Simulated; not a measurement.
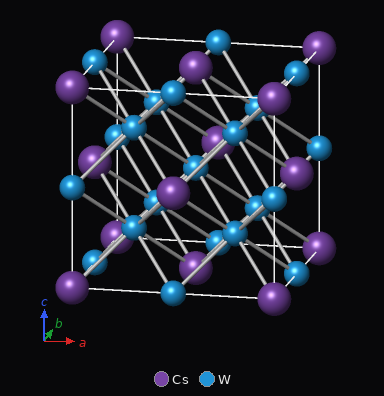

The figure gives a ball-and-stick picture of the atoms, viewed slightly off an axis. Atoms at the boundary of the conventional unit cell (the box) are drawn once for each face, edge or corner they touch. Cell: a = 6.71 Å, b = 6.71 Å, c = 6.71 Å, α = 90.00°, β = 90.00°, γ = 90.00°.

The structure was taken from a structure type filled with these elements by a generator (whether the compound takes this form wasn't checked). Earlier steps of the study may have refined or changed the cell and positions. It was the input of a calculation with the program.

Q: What can be read from this drawing?

A: The solid is CsW3. Space group: Fm-3m (No. 225). Lattice: face-centred cubic. Prototype: D0₃ (BiF₃ or Fe₃Al type). Content of the cell: 4 Cs, 12 W (Z = 4). The coordination shell of Cs holds eight W in a cubic arrangement at about 2.9 Å. W takes two kinds of site: 8c with four Cs and four W in a cubic arrangement (about 2.9 Å to Cs, 2.9 Å to W); 4b with eight W in a cubic arrangement at about 2.9 Å. Not all metal-metal contacts are counted. The bonds build a three-dimensional framework.

The calculation used DFT PBE, scalar-relativistic, plane waves, PAW, with wavefunction cutoff 420 eV, k-points about 0.14 Å⁻¹ apart, Gaussian smearing of 0.1 eV, no spin polarisation.

Q: What is the band gap, if any?

A: A metal: bands cross the Fermi level.

Q: What net charge does each kind of atom have (Bader)?

A: Cs +0.11 e; W -0.05 to -0.01 e.

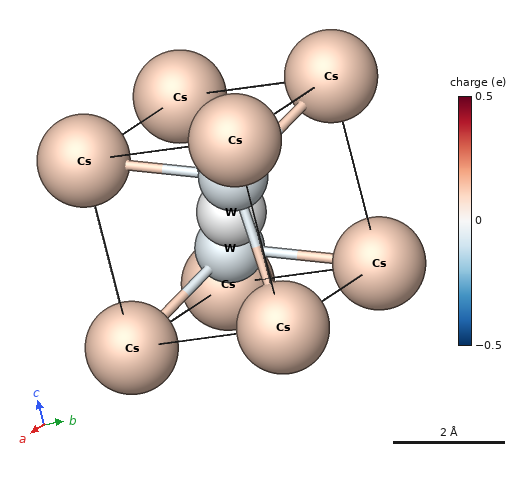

The atoms coloured by those charges. The run's cell of 4 atoms is drawn, so axes and origin can differ from the first picture.

Q: Does the calculation find this structure at rest?

A: Yes. All forces vanish to within 0.01 eV/Å. The pressure is 0.0 GPa, close to zero.

Cost: the PBE single point behind this (4 atoms in its input) took 68 s of wall time on one thread of Arm Neoverse V2, with a peak memory of 0.47 GiB. Command: `dft run input.yaml --threads 1 --pin off --max-ram 2048MiB --backend cpu --events-out ev --progress --plain --runs-dir out`. The host was shared, so the time is rough. The program was a development build.
